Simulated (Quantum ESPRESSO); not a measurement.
# Density of states of square MgCl₂ monolayer compressed by 1 %

Square MgCl₂ monolayer compressed by 1 %, with a = 3.894 Å in the plane. Computed with PBEsol in Quantum ESPRESSO (a plane-wave cutoff of 544 eV and 8 × 8 × 1 k-points). The curves are smoothed (Gaussian, σ = 0.12 eV). Zero is the top of the valence band. Much of the empty weight without a curve is what the projection leaves unassigned; the run counts them as Mg 3p, though other empty shells have a part in them.

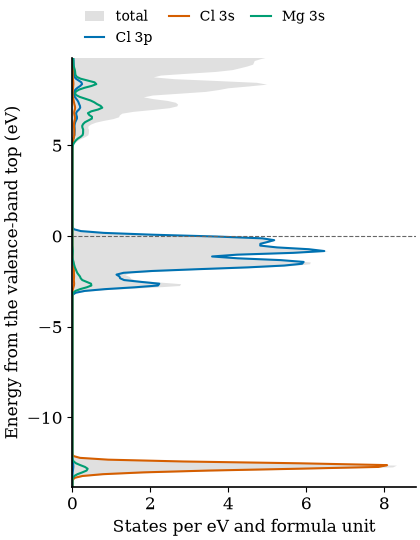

**Which shell makes up most of the top of the valence band?** Cl 3p alone, counted over the uppermost 1 eV.

**Read off the gap.** About 5.3 eV.

**Which shell gives the states between −13.2 and −12.3 eV, and how many electrons per formula unit do they hold?** Almost purely Cl 3s (95 %); 4 electrons.

PBEsol as a rule gives too small a gap.

Wall times in the study that this comes from, which may hold more runs than are used here (PBEsol, MgCl2, 3 atoms, k-mesh 8×8×1, cutoff 544.2 eV), all on 4 MPI ranks of Intel Xeon at 2.70GHz, shared host:

| program | run | wall time |
| --- | --- | --- |
| Quantum ESPRESSO's pw.x | SCF | 40 s |
| Quantum ESPRESSO's projwfc.x | projections | 2.4 s |

Each time is that of one step. Some steps read the files of earlier runs, which need not all be listed here.

[This study's Quantum ESPRESSO runs used version 7.5.]
